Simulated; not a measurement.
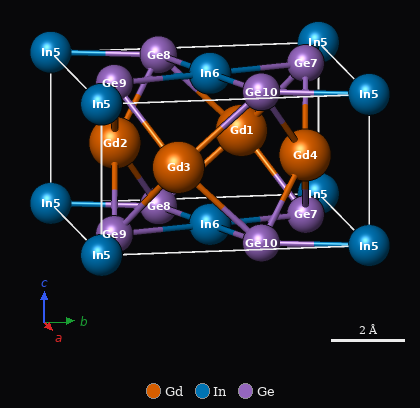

The structure as given in the input (ball-and-stick view of the cell of the calculation, seen slightly off an axis; atoms are numbered from 1 in the order of the input). Near neighbours in the crystal (not all of them lie inside the picture): Gd has 6 Ge at 3.01 to 3.12 Å; In has 4 Ge at 2.99 Å; Ge has 6 Gd at 3.01 to 3.12 Å, 1 Ge at 2.55 Å and 2 In at 2.99 Å.

# Gd₂InGe₂: geometry relaxation (part 1 of 2)

System: Gd₂InGe₂ (10 atoms in the cell).
Method: DFT PBE+U, scalar-relativistic, plane waves, PAW, Ueff = 6 eV on Gd f, spin-polarised.

The structure derives from an entry of the Crystallography Open Database. It belongs to a series of runs on one base structure; here: volume 23.851 Å³/atom. Figures and captions count atoms from 1; the log counts them from 0 in places.

### Input
```yaml
crystal:
  lattice:
    - [7.4992824818, 0.0, 0.0]
    - [0.0, 7.4992824818, 0.0]
    - [0.0, 0.0, 4.2410603756]
  atoms:
    - { symbol: Gd, position: [0.1785436419, 0.6785436419, 0.5], spin: 7.8 }
    - { symbol: Gd, position: [0.3214563581, 0.1785436419, 0.5], spin: 7.8 }
    - { symbol: Gd, position: [0.8214563581, 0.3214563581, 0.5], spin: 7.8 }
    - { symbol: Gd, position: [0.6785436419, 0.8214563581, 0.5], spin: 7.8 }
    - { symbol: In, position: [0.0, 0.0, 0.0] }
    - { symbol: In, position: [0.5, 0.5, 0.0] }
    - { symbol: Ge, position: [0.3798336779, 0.8798336779, 0.0] }
    - { symbol: Ge, position: [0.1201663221, 0.3798336779, 0.0] }
    - { symbol: Ge, position: [0.6201663221, 0.1201663221, 0.0] }
    - { symbol: Ge, position: [0.8798336779, 0.6201663221, 0.0] }
basis:
  ecutwfc: 420
  ecutrho_ratio: 4
kpoints:
  mp_grid: { grid: [4, 4, 6] }
hamiltonian:
  xc: pbe
  hubbard:
    sites:
      - { species: Gd, l: f, u_eff: 6.0, starting_ns: start.occupation_matrices }
    ns_hold: { iters: 6 }
scf:
  occupations: { method: gaussian, width: 0.05 }
  lower_state_search: "off"
output:
  forces: true
  stress: true
  eigenvalues: true
  populations: true
magnetization:
  spin_polarized: true
relax:
  f_tol: 0.01
  max_steps: 40
  cell: { stress_tol: 0.1, fix: [volume] }
```

Hardware: 4 threads of Intel Xeon @ 2.50GHz (Skylake/Cascade Lake), 189 GiB of memory available, shared host.

Launched with:
```bash
dft run input.yaml --threads 4 --pin off --max-ram 8192MiB --backend cpu --events-out ev --progress --plain --runs-dir out
```

### What the program printed
```
Gd: projections on atomic orbitals take those of the free atom [Kr 4d10] 4f7 5s2 5p6 5d1 6s2, of charge +0.00 (hamiltonian.pseudopotentials.projection_atoms); the dataset's partial waves leave at most 2.5e-4 of an orbital's norm unspanned inside its sphere
In: projections on atomic orbitals take those of the free atom [Kr] 4d10 5s2 5p1, of charge +0.00 (hamiltonian.pseudopotentials.projection_atoms); the dataset's partial waves leave at most 3.8e-6 of an orbital's norm unspanned inside its sphere
Ge: projections on atomic orbitals take those of the free atom [Ar] 3d10 4s2 4p2, of charge +0.00 (hamiltonian.pseudopotentials.projection_atoms); the dataset's partial waves leave at most 1.2e-6 of an orbital's norm unspanned inside its sphere
hamiltonian.hubbard.sites[].starting_ns: atoms 0, 1, 2, 3 take their starting occupation matrices from start.occupation_matrices, whose run converged (SHA-256 )
Engine: dft, x86_64-unknown-linux-gnu
Pseudopotentials: kind: paw
Pseudopotential: Gd, paw, valence charge 18, recommended cutoff 420 eV (normal), Gd.paw
Pseudopotential: In, paw, valence charge 13, recommended cutoff 420 eV (normal), In.paw
Pseudopotential: Ge, paw, valence charge 14, recommended cutoff 420 eV (normal), Ge.paw
Functional definition: PBE
  parameter kappa = 0.804
  parameter beta = 0.06672455060314922
  exchange = pbe_x(kappa = kappa, mu = beta*pi^2/3)
  correlation = pbe_c(beta = beta)
Crystal: 10 atoms, lattice volume = 238.514 Å³
Basis set: ecut = 420 eV, 4623 PW (Γ), exchange–correlation on 108×108×60 points (8 copies of the dense FFT grid, shifted against one another)
Bands: 112, of which v1, the nominal top of the filled ones, is band 77 counted from 1 (76 counted from 0)
Symmetry: 16 space group operations
Space group: P4/mbm (ITA 127), of the structure as read, at distance tolerance 6.2e-5 Å
Magnetic group: BNS 127.387 (UNI 1047), of the structure as read, at distance tolerance 6.2e-5 Å
k-points: 24 of 96
Non-local potential: Gd, projectors of the file, l = 0: 3, l = 1: 2, l = 2: 2, l = 3: 3
Non-local potential: In, projectors of the file, l = 0: 2, l = 1: 2, l = 2: 2, l = 3: 2
Non-local potential: Ge, projectors of the file, l = 0: 2, l = 1: 2, l = 2: 3, l = 3: 1
PAW form: soft (Blöchl's): semilocal exchange-correlation on the pseudo side does not see the compensation charge
PAW one-centre angular grid: Gd, 590 points (default); XC on 64 Gauss nodes
PAW one-centre angular grid: In, 590 points (default); XC on 64 Gauss nodes
PAW one-centre angular grid: Ge, 590 points (default); XC on 64 Gauss nodes
Initial density: superposition of atomic densities (chi_scale 0.1, normalization cell, long waves kept (reshape's long-wave potential 0.00 eV rms))
Starting moments: Σ|m| = 31.2 μB on 4 of 10 sites
Initial wavefunctions: pseudopotential atomic-orbital guess
Functional: x = pbe(κ = 0.804, μ = 0.2195149727645171), c = pbe(β = 0.06672455060314922)
SCF iter   1: F=—  HF=-65701.314939 eV  |F-HF|=—  |Δ(HF+E_count)|=         —  Δρ=2.03e-1 (↑1.60e-1 ↓2.03e-1)  dr2=7.46e0  dr2_m=7.14e1  M=30.300 μB ∫|m|=30.921 μB  β_m=1.00  ethr=3.10e-3  ⟨swp⟩=5.9  Hψ=20237  notcnv=0  defer=1
preconditioner: auto → Kerker (q_TF=auto, 2.536 Å⁻¹)  [metal: Δε(μ)=0.023 eV  Ē_g=16.647 eV  σ=0.050 eV  W_gap=0.25  n_scr=70 (ndim 8)  ℏωp=29.1 eV  f_vac=0.000  D(μ)=5.48/eV (n_scr^D=38)]
spin=Collinear: Kerker preconditioning applied to the charge; magnetization (m = ρ↑ − ρ↓) channel mixes plain (no charge-response kernel on spin).
SCF iter   2: F=—  HF=-65688.812017 eV  |F-HF|=—  |Δ(HF+E_count)|=    1.25e1  Δρ=3.13e-2 (↑1.31e-2 ↓3.13e-2)  dr2=3.72e0  dr2_m=4.84e-1  M=29.193 μB ∫|m|=29.813 μB  β_m=0.30  ethr=3.10e-3  ⟨swp⟩=2.5  Hψ=11707  notcnv=0  defer=667
SCF iter   3: F=—  HF=-65701.230924 eV  |F-HF|=—  |Δ(HF+E_count)|=    1.24e1  Δρ=1.59e-2 (↑1.59e-2 ↓1.52e-2)  dr2=4.27e-1  dr2_m=4.62e-1  M=29.110 μB ∫|m|=29.634 μB  β_m=0.30  ethr=2.42e-3  ⟨swp⟩=2.8  Hψ=10115  notcnv=0  defer=676
SCF iter   4: F=—  HF=-65706.402002 eV  |F-HF|=—  |Δ(HF+E_count)|=    5.17e0  Δρ=1.19e-2 (↑1.19e-2 ↓9.12e-3)  dr2=6.64e-2  dr2_m=2.30e-1  M=29.043 μB ∫|m|=29.524 μB  β_m=0.30  ethr=2.77e-4  ⟨swp⟩=3.5  Hψ=12430  notcnv=0  defer=675
SCF iter   5: F=—  HF=-65708.790328 eV  |F-HF|=—  |Δ(HF+E_count)|=    2.39e0  Δρ=8.99e-3 (↑8.99e-3 ↓5.35e-3)  dr2=2.00e-2  dr2_m=1.10e-1  M=29.016 μB ∫|m|=29.460 μB  β_m=0.30  ethr=4.31e-5  ⟨swp⟩=2.6  Hψ=10028  notcnv=0  defer=675
SCF iter   6: F=—  HF=-65709.935971 eV  |F-HF|=—  |Δ(HF+E_count)|=    1.15e0  Δρ=6.08e-3 (↑6.08e-3 ↓3.66e-3)  dr2=1.04e-2  dr2_m=5.03e-2  M=29.003 μB ∫|m|=29.417 μB  β_m=0.30  ethr=1.30e-5  ⟨swp⟩=2.5  Hψ=9988  notcnv=0  defer=672
SCF iter   7: F=—  HF=-65710.500240 eV  |F-HF|=—  |Δ(HF+E_count)|=   5.64e-1  Δρ=3.38e-3 (↑2.79e-3 ↓3.38e-3)  dr2=1.01e-3  dr2_m=2.06e-2  M=28.979 μB ∫|m|=29.372 μB  β_m=0.30  ethr=6.74e-6  ⟨swp⟩=2.6  Hψ=10051  notcnv=0  defer=672
Mixer restart at iter 7: flushing history
spin-set hold released at iteration 7 (site moments contracting): the magnetisation degrees of freedom join the quasi-Newton model from the next iteration; the mixer history was flushed
SCF iter   8: F=—  HF=-65710.779677 eV  |F-HF|=—  |Δ(HF+E_count)|=         —  Δρ=2.19e-3 (↑2.08e-3 ↓2.19e-3)  dr2=2.80e-4  dr2_m=9.94e-3  M=28.966 μB ∫|m|=29.343 μB  β_m=0.30  ethr=6.58e-7  ⟨swp⟩=2.6  Hψ=9526  notcnv=0  defer=672
SCF iter   9: F=—  HF=-65710.920982 eV  |F-HF|=—  |Δ(HF+E_count)|=   1.41e-1  Δρ=1.46e-3 (↑1.45e-3 ↓1.46e-3)  dr2=1.99e-4  dr2_m=4.57e-3  M=28.955 μB ∫|m|=29.319 μB  β_m=0.65  ethr=1.82e-7  ⟨swp⟩=2.4  Hψ=9960  notcnv=0  defer=672
SCF iter  10: F=—  HF=-65711.063505 eV  |F-HF|=—  |Δ(HF+E_count)|=   1.43e-1  Δρ=5.47e-4 (↑5.47e-4 ↓1.20e-4)  dr2=5.53e-4  dr2_m=2.22e-4  M=28.923 μB ∫|m|=29.247 μB  β_m=0.63  ethr=1.29e-7  ⟨swp⟩=3.2  Hψ=13282  notcnv=0  defer=671
SCF iter  11: F=—  HF=-65711.063359 eV  |F-HF|=—  |Δ(HF+E_count)|=   1.46e-4  Δρ=1.27e-4 (↑1.27e-4 ↓8.61e-5)  dr2=4.28e-5  dr2_m=2.04e-5  M=28.924 μB ∫|m|=29.245 μB  β_m=0.71  ethr=1.29e-7  ⟨swp⟩=2.2  Hψ=9372  notcnv=0  defer=668
SCF iter  12: F=—  HF=-65711.063547 eV  |F-HF|=—  |Δ(HF+E_count)|=   1.88e-4  Δρ=7.83e-5 (↑7.83e-5 ↓3.62e-5)  dr2=2.74e-5  dr2_m=4.10e-6  M=28.923 μB ∫|m|=29.239 μB  β_m=0.79  ethr=2.78e-8  ⟨swp⟩=2.0  Hψ=8839  notcnv=0  defer=668
SCF iter  13: F=—  HF=-65711.063548 eV  |F-HF|=—  |Δ(HF+E_count)|=   1.02e-6  Δρ=2.19e-5 (↑2.19e-5 ↓1.50e-5)  dr2=3.91e-6  dr2_m=3.53e-7  M=28.923 μB ∫|m|=29.237 μB  β_m=0.89  ethr=1.78e-8  ⟨swp⟩=2.4  Hψ=7988  notcnv=0  defer=668
SCF iter  14: F=—  HF=-65711.063548 eV  |F-HF|=—  |Δ(HF+E_count)|=   1.94e-7  Δρ=5.67e-6 (↑5.18e-6 ↓5.67e-6)  dr2=4.18e-7  dr2_m=1.14e-8  M=28.923 μB ∫|m|=29.236 μB  β_m=0.81  ethr=2.54e-9  ⟨swp⟩=2.0  Hψ=8416  notcnv=0  defer=668
SCF iter  15: F=-65711.063548 eV  HF=-65711.063548 eV  |F-HF|=8.10e-8  |Δ(HF+E_count)|=   1.70e-7  Δρ=2.48e-6 (↑2.08e-6 ↓2.48e-6)  dr2=9.03e-8  dr2_m=1.01e-9  M=28.923 μB ∫|m|=29.236 μB  ethr=6.49e-11  ⟨swp⟩=10.6  Hψ=28763  notcnv=0
SCF 1 converged in 15 iterations: F = -65711.063548 eV  dr2 = 9.03e-8
  greatest PAW one-centre occupation: 0.998 electrons in one spin orbital (limit 2), on the Gd atom at site 3 (counted from 0), in its partial waves of l = 0
relax step   1: F+E_penalty+E_count = -65711.06354811 eV  Δ(F+E_penalty+E_count) = +0.000e0 eV  max|allowed force component| = 6.102e-3 eV/Å  Δτ_max = 0.0000 Å  P = -0.000 GPa  Ω = 238.514 Å³  fix = [volume]  reactions: volume -0.000 GPa  (15 SCF iters, dr2 threshold 1.00e-7 eV, accepted)
Initial density: handed on by an earlier stage of this run
Starting moments: Σ|m| = 31.2 μB on 4 of 10 sites; this step starts from the density that it was given
Initial wavefunctions: pseudopotential atomic-orbital guess (no wavefunctions were taken with the density)
iter 1 solved again at ethr=2.19e-8 eV; its pass at ethr=3.10e-3 eV (dr2=3.38e-5 eV) is discarded
SCF iter   1: F=—  HF=-65711.063548 eV  |F-HF|=—  |Δ(HF+E_count)|=         —  Δρ=2.43e-6 (↑2.04e-6 ↓2.43e-6)  dr2=8.87e-8  dr2_m=9.91e-10  M=28.923 μB ∫|m|=29.236 μB  β_m=0.30  ethr=2.19e-8  ⟨swp⟩=4.1  Hψ=38151  notcnv=0
preconditioner: auto → Kerker (q_TF=auto, 2.536 Å⁻¹)  [metal: Δε(μ)=0.044 eV  Ē_g=17.720 eV  σ=0.050 eV  W_gap=0.43  n_scr=70 (ndim 8)  ℏωp=29.1 eV  f_vac=0.000  D(μ)=3.83/eV (n_scr^D=22)]
spin=Collinear: Kerker preconditioning applied to the charge; magnetization (m = ρ↑ − ρ↓) channel mixes plain (no charge-response kernel on spin).
SCF iter   2: F=—  HF=-65711.063548 eV  |F-HF|=—  |Δ(HF+E_count)|=   2.83e-8  Δρ=1.73e-6 (↑1.50e-6 ↓1.73e-6)  dr2=5.97e-8  dr2_m=6.45e-10  M=28.923 μB ∫|m|=29.236 μB  β_m=0.50  ethr=5.76e-11  ⟨swp⟩=2.4  Hψ=9393  notcnv=0
SCF iter   3: F=—  HF=-65711.063548 eV  |F-HF|=—  |Δ(HF+E_count)|=   7.55e-9  Δρ=8.98e-7 (↑8.90e-7 ↓8.98e-7)  dr2=2.34e-8  dr2_m=9.02e-11  M=28.923 μB ∫|m|=29.236 μB  β_m=0.75  ethr=3.88e-11  ⟨swp⟩=2.5  Hψ=9051  notcnv=0
SCF iter   4: F=—  HF=-65711.063548 eV  |F-HF|=—  |Δ(HF+E_count)|=   5.17e-9  Δρ=2.53e-7 (↑1.51e-7 ↓2.53e-7)  dr2=6.46e-10  dr2_m=2.30e-11  M=28.923 μB ∫|m|=29.236 μB  β_m=0.87  ethr=1.52e-11  ⟨swp⟩=2.0  Hψ=9079  notcnv=0
SCF iter   5: F=—  HF=-65711.063548 eV  |F-HF|=—  |Δ(HF+E_count)|=  7.28e-11  Δρ=1.08e-7 (↑1.08e-7 ↓7.20e-8)  dr2=9.95e-11  dr2_m=1.53e-12  M=28.923 μB ∫|m|=29.236 μB  β_m=0.94  ethr=1.00e-12  ⟨swp⟩=2.0  Hψ=8442  notcnv=0
SCF iter   6: F=—  HF=-65711.063548 eV  |F-HF|=—  |Δ(HF+E_count)|=    0.00e0  Δρ=2.81e-8 (↑2.81e-8 ↓2.00e-8)  dr2=3.45e-12  dr2_m=5.33e-13  M=28.923 μB ∫|m|=29.236 μB  β_m=0.83  ethr=1.00e-12  ⟨swp⟩=1.0  Hψ=5376  notcnv=0
SCF iter   7: F=-65711.063548 eV  HF=-65711.063548 eV  |F-HF|=0.00e0  |Δ(HF+E_count)|=    0.00e0  Δρ=1.39e-8 (↑1.39e-8 ↓9.09e-9)  dr2=1.88e-12  dr2_m=2.64e-14  M=28.923 μB ∫|m|=29.236 μB  ethr=1.00e-12  ⟨swp⟩=2.5  Hψ=14936  notcnv=0
SCF 2 converged in 7 iterations: F = -65711.063548 eV  dr2 = 1.88e-12
relax step   2: F+E_penalty+E_count = -65711.06354816 eV  Δ(F+E_penalty+E_count) = -5.001e-8 eV  max|allowed force component| = 6.146e-3 eV/Å  Δτ_max = 0.0000 Å  P = -0.000 GPa  Ω = 238.514 Å³  fix = [volume]  reactions: volume -0.000 GPa  stress off target by 3.33e-2 GPa on what of the cell is left free  SCF on the basis re-selected at this cell (its energy is not comparable with the rows above)  (7 SCF iters)
```

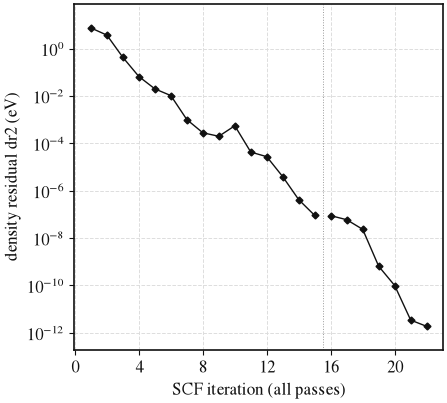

Convergence of the self-consistent field: density residual dr2 against the SCF iteration. The dotted lines part the SCF passes of the relaxation: geometry steps, rejected trials and re-solves on a re-selected basis. The passes take 15 and 7 iterations.

```
basis re-selected at this cell: Δ(F+E_penalty+E_count) = -5.001e-8 eV, ΔP = +0.000 GPa vs the last step (what re-selecting the basis moved, of the pressure what is left beyond the Pulay correction that the steps carried, after the strain that the cell walked since its last selection, with what the two solves' SCF thresholds leave and, on support functions, any second-order correction that the steps lacked; it is no measure of the basis error at this ecutwfc). This SCF's stress stands 3.33e-2 GPa from its target on what of the cell is left free (relax.cell.stress_tol is 1.00e-1 GPa) and its largest allowed force component is 6.15e-3 eV/Å (relax.f_tol is 1.00e-2 eV/Å): within both
SCF converged after 7 iterations
Stability not checked: this state was not tested for a lower state beside it, because at the end of the SCF the Hubbard occupations were still held fixed (held_rows; see scf.lower_state_search)
Magnetization: 28.9234 μB (91.4617 up, 62.5383 down)
Absolute magnetization: 29.2358 μB (∫|ρ↑−ρ↓|, with the PAW one-centre terms)
Spin contamination: 0.0620 ħ² per cell (⟨S²⟩ above its minimum at these occupations)
Per-site moments (μB) at R_I (Å): [(7.092902613946449, 1.2412079757643781), (7.09290261394645, 1.241207975764378), (7.092902613946446, 1.2412079757643781), (7.09290261394645, 1.2412079757643784), (0.01647339510299655, 1.2323971718569133), (0.016473395102996162, 1.2323971718569133), (-0.022388974509666672, 1.0514083657769742), (-0.022388974509666544, 1.0514083657769742), (-0.022388974509666714, 1.0514083657769742), (-0.022388974509666922, 1.0514083657769742)]
Free energy (F): -65711.063548 eV
Harris-Foulkes:  -65711.063548 eV  (|F-HF|=0.00e0)
Internal energy: -65711.058767 eV  (E = F + TS)
E sigma→0 (E₀):  -65711.061157 eV
Entropy (-TS):   -0.004782 eV (-0.478 meV/atom)
Fermi energy:    12.809162 eV
--- Per-component energies (eV) ---
  E_band       = -537.244607
  E_kinetic    = 2552.958526
  E_local      = -18924.052521  (includes V_loc(G=0)·N_el)
  E_nonlocal   = 3541.416907
  E_hartree    = 8054.591802
  E_xc         = -1675.348177
  E_vxc        = -1480.949551  (∫ρ·V_xc dr)
  E_hubbard    = 0.272135  (on-site DFT+U / exact-exchange correction)
  E_vhub       = -83.638161  (the Hubbard potential's part of the band-sum identity)
  E_paw        = -42172.138736  (= ΣΔE_a)
  E_vpaw       = -2252.164607  (= ΣTr[D̂ρ^β])
  E_aug_tail   = 0.001308  (compensation charges beyond the density's cutoff)
  E_ewald      = -17088.760010
  E_smearing   = -0.004782  (= −TS)
  E_closure    = -0.000000  (closes the sum)
  Σ components = -65711.063548   (vs F -65711.063548, Δ=0.00e0)
  E_U(N_0), held occupations = 0.272172976 eV
--- Specified on-site occupations, and those of the state reported ---
  electrons in the specified blocks: 28.0609 specified, 28.0608 found
  site 3 (l=f) ↓: largest change of an orbital's occupation 0.0000; electrons 0.0190 specified, 0.0190 found; spectral distance 0.0000
  site 0 (l=f) ↓: largest change of an orbital's occupation 0.0000; electrons 0.0190 specified, 0.0190 found; spectral distance 0.0000
  site 2 (l=f) ↓: largest change of an orbital's occupation 0.0000; electrons 0.0190 specified, 0.0190 found; spectral distance 0.0000
  site 1 (l=f) ↓: largest change of an orbital's occupation 0.0000; electrons 0.0190 specified, 0.0190 found; spectral distance 0.0000
  site 3 (l=f) ↑: largest change of an orbital's occupation 0.0000; electrons 6.9962 specified, 6.9962 found; spectral distance 0.0000
  site 1 (l=f) ↑: largest change of an orbital's occupation 0.0000; electrons 6.9962 specified, 6.9962 found; spectral distance 0.0000
  site 0 (l=f) ↑: largest change of an orbital's occupation 0.0000; electrons 6.9962 specified, 6.9962 found; spectral distance 0.0000
  site 2 (l=f) ↑: largest change of an orbital's occupation 0.0000; electrons 6.9962 specified, 6.9962 found; spectral distance 0.0000
```

Cost: the PBE+U fixed-volume relaxation behind this (10 atoms in its input) took 3 min (wall time) on 4 threads of Intel Xeon at 2.5 GHz (Skylake/Cascade Lake). The machine was shared with other jobs. The program was a development build.
